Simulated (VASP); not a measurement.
## How smearing and plane-wave cutoff change a VASP run on CoSi2

Aim: find what the smearing and plane-wave cutoff change for CoSi2, and what they cost. The series runs use r2SCAN. The smearing tried: ISMEAR = 0, SIGMA = 0.01; ISMEAR = 0, SIGMA = 0.05; ISMEAR = 0, SIGMA = 0.1; ISMEAR = 0, SIGMA = 0.2; ISMEAR = 0, SIGMA = 0.5; ISMEAR = 1, SIGMA = 0.01; ISMEAR = 1, SIGMA = 0.05; ISMEAR = 1, SIGMA = 0.1; ISMEAR = 1, SIGMA = 0.2; ISMEAR = 1, SIGMA = 0.5; ISMEAR = -5. The plane-wave cutoff tried: ENCUT = 160; ENCUT = 200; ENCUT = 240; ENCUT = 270; ENCUT = 310; ENCUT = 350; ENCUT = 430; ENCUT = 540. The start is a cell from a database of measured crystal structures.

Program: VASP 6.6.1. Level of theory: r2SCAN, spin-polarised from a ferromagnetic start (one magnetic atom a cell); plane waves and PAW (Co, Si). Results are calculated unless marked as measured.

The database entry behind the starting cell differs from later determinations by our own check (0.1 to 0.3 % short, probably kX units), so it need not match the best structure at ambient conditions.

### Step 1. Set-up

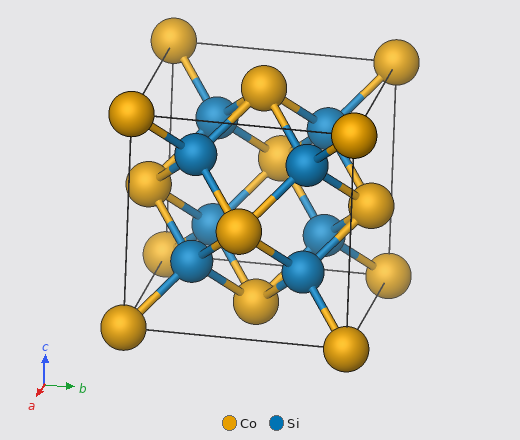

The starting structure, seen slightly off an axis (cobalt orange, silicon blue). This picture shows the conventional cell, with its axes. Some periodic images of atoms are drawn too.

### Step 2. Smearing: ISMEAR = 0, SIGMA = 0.01

Smearing steadies the sum over the Fermi surface at the price of an entropy term. r2SCAN adds the kinetic-energy density, costs more than a GGA and is run with LASPH.

The input, INCAR:

```
SYSTEM = CoSi2
PREC = Accurate
ENCUT = 400
EDIFF = 1E-06
NELM = 100
ISMEAR = 0
SIGMA = 0.01
LREAL = .FALSE.
ALGO = Normal
METAGGA = R2SCAN
LASPH = .TRUE.
NBANDS = 18
ISPIN = 2
MAGMOM = 2 0 0
LMAXMIX = 4
LORBIT = 11
LWAVE = .FALSE.
LCHARG = .FALSE.
KPAR = 4
ISIF = 2
```

The input, POSCAR:

```
CoSi2
1.0
    0.0000000000      2.6780000000      2.6780000000
    2.6780000000      0.0000000000      2.6780000000
    2.6780000000      2.6780000000      0.0000000000
Co Si
1 2
Direct
    0.0000000000      0.0000000000      0.0000000000
    0.2500000000      0.2500000000      0.2500000000
    0.7500000000      0.7500000000      0.7500000000
```

The input, KPOINTS:

```
Automatic mesh
0
Gamma
7 7 7
0 0 0
```

PAW data sets: Co and Si (PBE family, release 64).

Command:

```bash
$ mpirun -np 4 vasp_std
```

Output:

```text
[banner, memory and clock lines left out]
running    4 mpi-ranks, on    1 nodes
 distrk:  each k-point on    1 cores,    4 groups
 distr:  one band on    1 cores,    1 groups

 POSCAR found type information on POSCAR CoSi
 POSCAR found :  2 types and       3 ions
|                                                                             |
|               ----> ADVICE to this user running VASP <----                  |
|                                                                             |
|     You enforced a specific xc type in the INCAR file but a different       |
|     [... a line on the potential file left out ...]
|     I HOPE YOU KNOW WHAT YOU ARE DOING!                                     |
|                                                                             |

 LDA part: xc-table for (None), standard interpolation
 POSCAR, INCAR and KPOINTS ok, starting setup
 FFT: planning ... GRIDC
 FFT: planning ... GRID_SOFT
 FFT: planning ... GRID
 WAVECAR not read
 entering main loop
       N       E                     dE             d eps       ncg     rms          rms(c)
DAV:   1     0.420106180588E+02    0.42011E+02   -0.58030E+03  1472   0.746E+02
DAV:   2    -0.320672416019E+02   -0.74078E+02   -0.66341E+02  1546   0.175E+02
DAV:   3    -0.352813427019E+02   -0.32141E+01   -0.31321E+01  1798   0.411E+01
DAV:   4    -0.353350550033E+02   -0.53712E-01   -0.53641E-01  1736   0.493E+00
DAV:   5    -0.353366771502E+02   -0.16221E-02   -0.16220E-02  1700   0.884E-01    0.173E+01
DAV:   6    -0.382133022763E+02   -0.28766E+01   -0.24402E+01  1532   0.106E+02    0.211E+01
DAV:   7    -0.318882617504E+02    0.63250E+01   -0.10221E+01  1768   0.740E+01    0.451E+00
DAV:   8    -0.320323142218E+02   -0.14405E+00   -0.11050E+00  1940   0.117E+01    0.324E+00
DAV:   9    -0.319991903746E+02    0.33124E-01   -0.16697E-01  1620   0.636E+00    0.952E-01
DAV:  10    -0.320044159520E+02   -0.52256E-02   -0.11159E-02  1828   0.117E+00    0.447E-01
DAV:  11    -0.320049090474E+02   -0.49310E-03   -0.17391E-03  1724   0.319E-01    0.263E-01
DAV:  12    -0.320047489734E+02    0.16007E-03   -0.71266E-04  1918   0.402E-01    0.907E-02
DAV:  13    -0.320047767885E+02   -0.27815E-04   -0.10468E-04  1638   0.120E-01    0.258E-02
DAV:  14    -0.320047797695E+02   -0.29810E-05   -0.92742E-06  1892   0.238E-02    0.108E-02
DAV:  15    -0.320047797942E+02   -0.24709E-07   -0.10154E-06   846   0.162E-02
   1 F= -.32004780E+02 E0= -.32004709E+02  d E =-.141926E-03  mag=    -0.0553
```

Elapsed: 73 s, on 4 MPI ranks of AMD EPYC 7R43, shared host; peak memory 0.57 GiB; 4.8 min of CPU time.

Lines that name or quote the potential files are left out of all logs, and their timing lines are given in words.

OUTCAR, selected parts (step 2):

```text
ion  position               nearest neighbor table
   1  0.000  0.000  0.000-   3 2.32   2 2.32   3 2.32   2 2.32   3 2.32   3 2.32   2 2.32   2 2.32

  LATTYP: Found a face centered cubic cell.
 ALAT       =     5.3560000000

 Subroutine GETGRP returns: Found 48 space group operations
 (whereof 48 operations were pure point group operations)

The static configuration has the point symmetry O_h .

 Found     20 irreducible k-points:

   k-points           NKPTS =     20   k-points in BZ     NKDIM =     20   number of bands    NBANDS=     18

   dimension x,y,z NGX =    28 NGY =   28 NGZ =   28
   dimension x,y,z NGXF=    56 NGYF=   56 NGZF=   56

   ENCUT  =  400.0 eV  29.40 Ry    5.42 a.u.   6.18  6.18  6.18*2*pi/ulx,y,z

   NELECT =      17.0000    total number of electrons

 k-points in reciprocal lattice and weights: Automatic mesh
   0.00000000  0.00000000  0.00000000       0.003
   0.14285714  0.00000000  0.00000000       0.023
   0.28571429  0.00000000  0.00000000       0.023
   0.42857143  0.00000000  0.00000000       0.023
   0.14285714  0.14285714  0.00000000       0.017
   0.28571429  0.14285714  0.00000000       0.070
   0.42857143  0.14285714  0.00000000       0.070
  -0.42857143  0.14285714  0.00000000       0.070
  -0.28571429  0.14285714  0.00000000       0.070
[...]
-0.42857143  0.42857143  0.14285714       0.070
  -0.28571429  0.42857143  0.14285714       0.070

 average (electrostatic) potential at core
       1 -83.0225       2 -82.4320       3 -82.4320

 E-fermi :  10.0816

 spin component 1
 k-point     1 :       0.0000    0.0000    0.0000
  band No.  band energies     occupation
    ...
      2       5.7485      1.00000
      3       5.7485      1.00000
      4       5.7485      1.00000
      5       7.9978      1.00000
      6       7.9978      1.00000
      7      11.2550      0.00000
      8      13.6016      0.00000
      9      13.6016      0.00000
     10      13.6016      0.00000
     11      13.6257      0.00000
    ...

 k-point     2 :       0.1429    0.0000    0.0000
  band No.  band energies     occupation
    ...
      2       5.0061      1.00000
      3       5.8615      1.00000
      4       5.8615      1.00000
      5       7.9156      1.00000
      6       7.9156      1.00000
      7      10.6067      0.00000
      8      12.1106      0.00000
      9      12.2706      0.00000
     10      12.2706      0.00000
     11      14.6688      0.00000
    ...

 k-point     3 :       0.2857    0.0000    0.0000
  band No.  band energies     occupation
    ...
      3       6.1082      1.00000
      4       6.1082      1.00000
      5       7.8710      1.00000
      6       7.8710      1.00000
      7       8.7840      1.00000
      8      10.9101      0.00000
      9      10.9101      0.00000
     10      12.8998      0.00000
     11      13.9983      0.00000
     12      13.9983      0.00000
    ...

 k-point     4 :       0.4286    0.0000    0.0000
  band No.  band energies     occupation
    ...
      5       7.9051      1.00000
      6       8.1930      1.00000
      7       8.1930      1.00000
      8       9.7123      1.00000
      9       9.7123      1.00000
     10      13.1639      0.00000
     11      13.6560      0.00000
     12      13.6560      0.00000
     13      14.7728      0.00000
     14      20.1594      0.00000
    ...

 k-point     5 :       0.1429    0.1429    0.0000
  band No.  band energies     occupation
    ...
      2       5.1178      1.00000
      3       5.7634      1.00000
      4       5.7634      1.00000
      5       7.5842      1.00000
      6       8.1064      1.00000
      7      11.1453      0.00000
      8      11.1453      0.00000
      9      11.5104      0.00000
     10      11.9320      0.00000
     11      14.2187      0.00000
    ...

 k-point     6 :       0.2857    0.1429    0.0000
  band No.  band energies     occupation
    ...
      3       5.8792      1.00000
      4       5.9759      1.00000
      5       7.1426      1.00000
      6       8.1891      1.00000
      7       9.1114      1.00000
      8      10.1408      0.00000
      9      10.7937      0.00000
     10      12.2235      0.00000
     11      14.5144      0.00000
     12      15.2607      0.00000
    ...

  Total       -1.1355967     -1.1355967     -1.1355967      0.0000000      0.0000000     -0.0000000
  in kB      -47.3666870    -47.3666870    -47.3666870      0.0000000      0.0000000     -0.0000000
  external PRESSURE =     -47.3666870 kB  Pullay stress =       0.0000000 kB

  energy-cutoff  :      400.00
  volume of cell :       38.41
      direct lattice vectors                 reciprocal lattice vectors
     0.000000000  2.678000000  2.678000000    -0.186706497  0.186706497  0.186706497
     2.678000000  0.000000000  2.678000000     0.186706497 -0.186706497  0.186706497
     2.678000000  2.678000000  0.000000000     0.186706497  0.186706497 -0.186706497

 POSITION                                       TOTAL-FORCE (eV/Angst)
 -----------------------------------------------------------------------------------
      0.00000      0.00000      0.00000        -0.000000     -0.000000     -0.000000
      1.33900      1.33900      1.33900         0.000000      0.000000      0.000000
      4.01700      4.01700      4.01700        -0.000000     -0.000000      0.000000
 -----------------------------------------------------------------------------------
    total drift:                               -0.000000     -0.000000      0.000000

  FREE ENERGIE OF THE ION-ELECTRON SYSTEM (eV)
  ---------------------------------------------------
  free  energy   TOTEN  =       -32.0047797942 eV

  energy  without entropy=      -32.0046378682  energy(sigma->0) =      -32.00470883

 total charge
# of ion       s       p       d       tot
------------------------------------------
    1        0.564   0.761   7.588   8.913
    2        0.707   0.889   0.000   1.595
    3        0.707   0.889   0.000   1.595
--------------------------------------------------
tot          1.977   2.538   7.588  12.104

 magnetization (x)
# of ion       s       p       d       tot
------------------------------------------
    1       -0.001  -0.007  -0.035  -0.043
    2       -0.000  -0.003   0.000  -0.003
    3       -0.000  -0.003   0.000  -0.003
--------------------------------------------------
tot         -0.001  -0.012  -0.035  -0.048

[... 6 further parts left out ...]
```

The moments of the start collapse, so the state is non-magnetic; other starts or orders were not tried. The k-mesh is coarse for a metal. The PAW data sets were made with PBE, which is usual practice but a small mismatch for other functionals.

This step gave:

```
electronic steps                                  : 15
electrons                                         : 17
bands                                             : 18
irreducible k points                              : 20
symmetry operations                               : 48
free energy (TOTEN)                               : -32.00 eV
energy at zero smearing                           : -32.00 eV
Fermi energy                                      : 10.08 eV
pressure                                          : -4.737 GPa
moment of the cell, from the last line of the log : -0.0553 μB
metallic                                          : yes
```

Spin moment in the PAW sphere by atom:

| atom | spin moment in the PAW sphere (μB) |
| --- | --- |
| Co1 | -0.0430 |
| Si2 | -0.0030 |
| Si3 | -0.0030 |

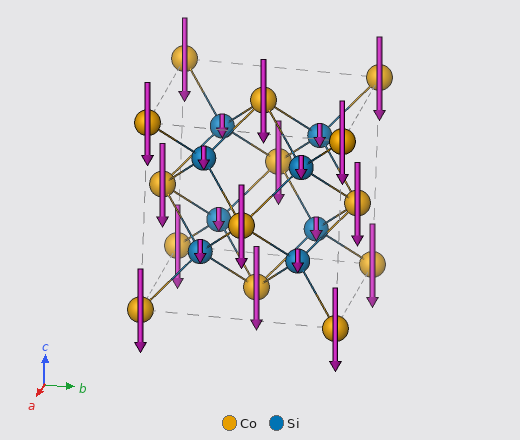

Spin moment in the PAW sphere as arrows, the longest 0.043 μB. Up and down stand for the sign. Arrows give size and sign along the axis of quantisation, drawn up and down the page. Each arrow also spans its atom, so small moments look longer than they are. Some periodic images of atoms are drawn too.

The series starts at -10.6682 eV an atom and -4.74 GPa, after 15 cycles in 73 s. The entropy term T·S comes to 0.05 meV an atom in size.

### Step 3. Smearing: ISMEAR = 0, SIGMA = 0.05

Changes to INCAR since step 2:

```diff
@@ -6,3 +6,3 @@
 ISMEAR = 0
-SIGMA = 0.01
+SIGMA = 0.05
 LREAL = .FALSE.
```

POSCAR is that of step 2.

KPOINTS is that of step 2.

Command:

```bash
$ mpirun -np 4 vasp_std
```

Output:

```text
[banner, memory and clock lines left out]
running    4 mpi-ranks, on    1 nodes
[...]
[... a notice as in an earlier step ...]

 LDA part: xc-table for (None), standard interpolation
 POSCAR, INCAR and KPOINTS ok, starting setup
[...]
entering main loop
       N       E                     dE             d eps       ncg     rms          rms(c)
DAV:   1     0.420080538362E+02    0.42008E+02   -0.58030E+03  1472   0.746E+02
DAV:   2    -0.320686458396E+02   -0.74077E+02   -0.66358E+02  1546   0.175E+02
DAV:   3    -0.352825298806E+02   -0.32139E+01   -0.31354E+01  1798   0.411E+01
DAV:   4    -0.353362234501E+02   -0.53694E-01   -0.53621E-01  1736   0.492E+00
[...]
DAV:  14    -0.320062301572E+02   -0.28082E-05   -0.77061E-06  1648   0.219E-02    0.136E-02
DAV:  15    -0.320062318466E+02   -0.16894E-05   -0.19523E-06  1450   0.173E-02    0.694E-03
DAV:  16    -0.320062321977E+02   -0.35106E-06   -0.73478E-07   814   0.110E-02
   1 F= -.32006232E+02 E0= -.32004902E+02  d E =-.266134E-02  mag=    -0.0001
```

Elapsed: 69 s, on 4 MPI ranks; peak memory 0.59 GiB; 4.5 min of CPU time.

From OUTCAR (step 3):

```text
  Total       -1.1174448     -1.1174448     -1.1174448      0.0000000      0.0000000      0.0000000
  in kB      -46.6095531    -46.6095531    -46.6095531      0.0000000      0.0000000      0.0000000
  external PRESSURE =     -46.6095531 kB  Pullay stress =       0.0000000 kB

 POSITION                                       TOTAL-FORCE (eV/Angst)
 -----------------------------------------------------------------------------------
      0.00000      0.00000      0.00000         0.000000     -0.000000      0.000000
      1.33900      1.33900      1.33900         0.000000      0.000000      0.000000
      4.01700      4.01700      4.01700        -0.000000     -0.000000     -0.000000
 -----------------------------------------------------------------------------------
    total drift:                               -0.000000     -0.000000      0.000000

  FREE ENERGIE OF THE ION-ELECTRON SYSTEM (eV)
  ---------------------------------------------------
  free  energy   TOTEN  =       -32.0062321977 eV

  energy  without entropy=      -32.0035708617  energy(sigma->0) =      -32.00490153

 magnetization (x)
# of ion       s       p       d       tot
------------------------------------------
    1       -0.000   0.000   0.000   0.000
    2        0.000   0.000   0.000   0.000
    3        0.000   0.000   0.000   0.000
--------------------------------------------------
tot         -0.000   0.000   0.000   0.000

[... 2 parts as in an earlier step ...]

[... 1 further part left out ...]
[key lines of the parts left out:]
E-fermi :  10.0781
```

Against the run before the energy at zero width moves by -0.06 meV an atom and the pressure by +0.08 GPa, after 16 cycles in 69 s. The entropy term T·S comes to 0.89 meV an atom in size.

### Step 4. Smearing: ISMEAR = 0, SIGMA = 0.1

Changes to INCAR since step 3:

```diff
@@ -6,3 +6,3 @@
 ISMEAR = 0
-SIGMA = 0.05
+SIGMA = 0.1
 LREAL = .FALSE.
```

POSCAR is that of step 3.

KPOINTS is that of step 3.

Command:

```bash
$ mpirun -np 4 vasp_std
```

Output:

```text
[... set-up lines as in an earlier step ...]
 entering main loop
       N       E                     dE             d eps       ncg     rms          rms(c)
DAV:   1     0.420034883463E+02    0.42003E+02   -0.58030E+03  1472   0.746E+02
DAV:   2    -0.320710872304E+02   -0.74075E+02   -0.66357E+02  1546   0.175E+02
DAV:   3    -0.352851150305E+02   -0.32140E+01   -0.31355E+01  1798   0.411E+01
DAV:   4    -0.353388293111E+02   -0.53714E-01   -0.53641E-01  1736   0.493E+00
[...]
DAV:  13    -0.320090549741E+02   -0.29291E-04   -0.13607E-04  1614   0.117E-01    0.279E-02
DAV:  14    -0.320090516375E+02    0.33366E-05   -0.87821E-06  1698   0.197E-02    0.119E-02
DAV:  15    -0.320090516349E+02    0.25773E-08   -0.10786E-06   856   0.159E-02
   1 F= -.32009052E+02 E0= -.32006145E+02  d E =-.581278E-02  mag=    -0.0001
```

Wall time 72 s (4 MPI ranks); peak memory 0.59 GiB; 4.7 min of CPU time.

OUTCAR, selected parts (step 4):

```text
  Total       -1.1454694     -1.1454694     -1.1454694      0.0000000      0.0000000     -0.0000000
  in kB      -47.7784833    -47.7784833    -47.7784833      0.0000000      0.0000000     -0.0000000
  external PRESSURE =     -47.7784833 kB  Pullay stress =       0.0000000 kB

 POSITION                                       TOTAL-FORCE (eV/Angst)
 -----------------------------------------------------------------------------------
      0.00000      0.00000      0.00000         0.000000      0.000000      0.000000
      1.33900      1.33900      1.33900        -0.000000     -0.000000     -0.000000
      4.01700      4.01700      4.01700         0.000000      0.000000      0.000000
 -----------------------------------------------------------------------------------
    total drift:                               -0.000000     -0.000000      0.000000

  FREE ENERGIE OF THE ION-ELECTRON SYSTEM (eV)
  ---------------------------------------------------
  free  energy   TOTEN  =       -32.0090516349 eV

  energy  without entropy=      -32.0032388590  energy(sigma->0) =      -32.00614525

 magnetization (x)
# of ion       s       p       d       tot
------------------------------------------
    1       -0.000  -0.000  -0.000  -0.000
    2        0.000   0.000   0.000   0.000
    3        0.000   0.000   0.000   0.000
--------------------------------------------------
tot         -0.000  -0.000  -0.000  -0.000

[... 2 parts as in an earlier step ...]

[... 1 further part left out ...]
[key lines of the parts left out:]
E-fermi :  10.0449
```

Against the run before the energy at zero width moves by -0.41 meV an atom and the pressure by -0.12 GPa, after 15 cycles in 72 s. The entropy term T·S comes to 1.94 meV an atom in size.

### Step 5. Smearing: ISMEAR = 0, SIGMA = 0.2

Changes to INCAR since step 4:

```diff
@@ -6,3 +6,3 @@
 ISMEAR = 0
-SIGMA = 0.1
+SIGMA = 0.2
 LREAL = .FALSE.
```

POSCAR is that of step 4.

KPOINTS is that of step 4.

Command:

```bash
$ mpirun -np 4 vasp_std
```

Output:

```text
[... set-up lines as in an earlier step ...]
 entering main loop
       N       E                     dE             d eps       ncg     rms          rms(c)
DAV:   1     0.419905964057E+02    0.41991E+02   -0.58030E+03  1472   0.746E+02
DAV:   2    -0.320795841598E+02   -0.74070E+02   -0.66316E+02  1546   0.175E+02
DAV:   3    -0.352957561452E+02   -0.32162E+01   -0.31355E+01  1798   0.411E+01
DAV:   4    -0.353495071897E+02   -0.53751E-01   -0.53677E-01  1736   0.493E+00
[...]
DAV:  13    -0.320159756787E+02   -0.27339E-04   -0.12982E-04  1650   0.121E-01    0.264E-02
DAV:  14    -0.320159720641E+02    0.36146E-05   -0.80992E-06  1692   0.196E-02    0.112E-02
DAV:  15    -0.320159720971E+02   -0.32956E-07   -0.91971E-07   842   0.150E-02
   1 F= -.32015972E+02 E0= -.32007005E+02  d E =-.179350E-01  mag=    -0.0002
```

It took 67 s on 4 MPI ranks; peak memory 0.56 GiB.

Parts of OUTCAR (step 5):

```text
  Total       -1.1419927     -1.1419927     -1.1419927      0.0000000      0.0000000     -0.0000000
  in kB      -47.6334694    -47.6334694    -47.6334694      0.0000000      0.0000000     -0.0000000
  external PRESSURE =     -47.6334694 kB  Pullay stress =       0.0000000 kB

 POSITION                                       TOTAL-FORCE (eV/Angst)
 -----------------------------------------------------------------------------------
      0.00000      0.00000      0.00000         0.000000     -0.000000      0.000000
      1.33900      1.33900      1.33900         0.000000      0.000000     -0.000000
      4.01700      4.01700      4.01700        -0.000000     -0.000000      0.000000
 -----------------------------------------------------------------------------------
    total drift:                               -0.000000     -0.000000      0.000000

  FREE ENERGIE OF THE ION-ELECTRON SYSTEM (eV)
  ---------------------------------------------------
  free  energy   TOTEN  =       -32.0159720971 eV

  energy  without entropy=      -31.9980370723  energy(sigma->0) =      -32.00700458

[... 3 parts as in an earlier step ...]

[... 1 further part left out ...]
[key lines of the parts left out:]
E-fermi :   9.9978
```

Against the run before the energy at zero width moves by -0.29 meV an atom and the pressure by +0.01 GPa, after 15 cycles in 67 s. The entropy term T·S comes to 5.98 meV an atom in size.

(Continued in part 2 of 4.)

[Lines on the potential files, build, host, timing and source positions are cut from VASP's logs without a mark.]

[Logs are printed without paths, hosts, clocks, repeated set-up lines and the standing remarks that a program may print on its own settings, such as how far it seeks lower states.]

[Hosts, paths, dates, database ids (printed as entryN), source tags and the programs' standing remarks are cut or masked in the printed files.]

[A measured line is paired with the nearest computed mode of its activity, which favours agreement.]

[In band tables of VASP the shares of atoms and orbitals are scaled to a sum of 1 inside the atoms' spheres.]
